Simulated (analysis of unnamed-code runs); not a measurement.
# Configuration-coordinate diagram: Cd_Zn in Li₂ZnCl₄

Cd on a Zn site (Cd_Zn) in Li₂ZnCl₄ (Fd3̄m), charge −1, in a supercell of 56 atoms. The excited state was held by fixing the occupations (ΔSCF, PBEsol). Points are runs on the straight line between the two relaxed structures, lines harmonic fits. The two panels have one scale, with a break between them.

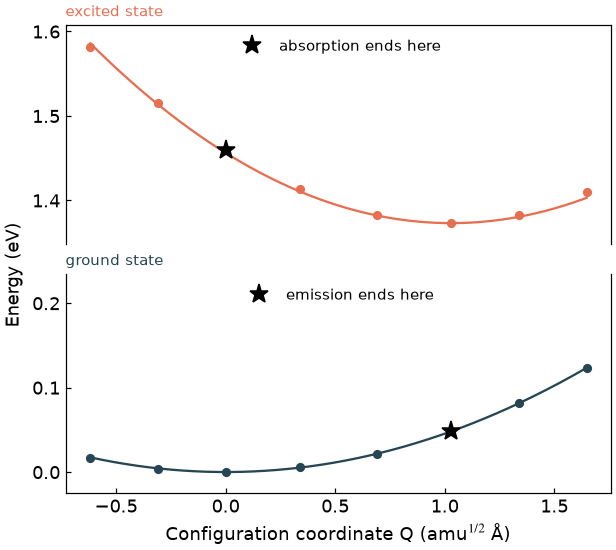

The two minima lie 1.03 amu¹ᐟ² Å apart, and the upper one is 1.37 eV higher. Absorption, straight up from the ground state's minimum, takes 1.46 eV and emission gives back 1.32 eV, so the Stokes shift is 0.13 eV. The zero-phonon line between the minima is at 1.37 eV. The curvatures amount to vibrations of 19 meV below and 26 meV above; with the relaxation energies of 0.05 and 0.09 eV this gives Huang–Rhys factors of 2.5 and 3.4. Whether Li₂ZnCl₄ takes this structure at room conditions isn't tested here. One effective coordinate stands for all vibrations here.

Values given without a source come from calculations.

Wall times in the study that this comes from, which may hold more runs than are used here, all on 4 threads of Arm Neoverse V1, shared host:

| run | level | formula | atoms | charge | k-mesh | cutoff | runs | wall time |
| --- | --- | --- | --- | --- | --- | --- | --- | --- |
| relaxation of atoms | PBEsol, spin-polarised | Li16Zn7CdCl32 | 56 | -1 | 1×1×1 | 420 eV | 1 | 99 s |
| write-host-input (post-processing) | PBEsol | Li2ZnCl4 | 14 | 0 | – | – | 2 | 0.6 to 0.77 s each |
| relaxation of atoms | PBEsol | Li2ZnCl4 | 56 | 0 | 1×1×1 | 420 eV | 1 | 18 s |
| SCF and fields at the nuclei, from a saved state | PBEsol, spin-polarised | Li16Zn7CdCl32 | 56 | -1 | 1×1×1 | 420 eV | 1 | 17 s |
| SCF, from a saved state | PBEsol | Li16Zn7CdCl32 | 56 | 0 | 1×1×1 | 420 eV | 1 | 11 s |
| SCF | PBEsol | Li2ZnCl4 | 56 | 0 | 1×1×1 | 420 eV | 1 | 16 s |
| SCF and bands | PBEsol | Li2ZnCl4 | 14 | 0 | 5×5×5 | 420 eV | 1 | 15 s |
| place-levels (post-processing) | PBEsol | Li16Zn7CdCl32 | 56 | 0 | – | – | 1 | 0.2 s |
| SCF, from a saved state | PBEsol, spin-polarised | Li16Zn7CdCl32 | 56 | -1 | 1×1×1 | 420 eV | 18 | 4.6 to 28 s each |
| relaxation of atoms, from a saved state | PBEsol, spin-polarised | Li16Zn7CdCl32 | 56 | -1 | 1×1×1 | 420 eV | 1 | 80 s |

Each time is that of one step. Some steps read the files of earlier runs, which need not all be listed here.
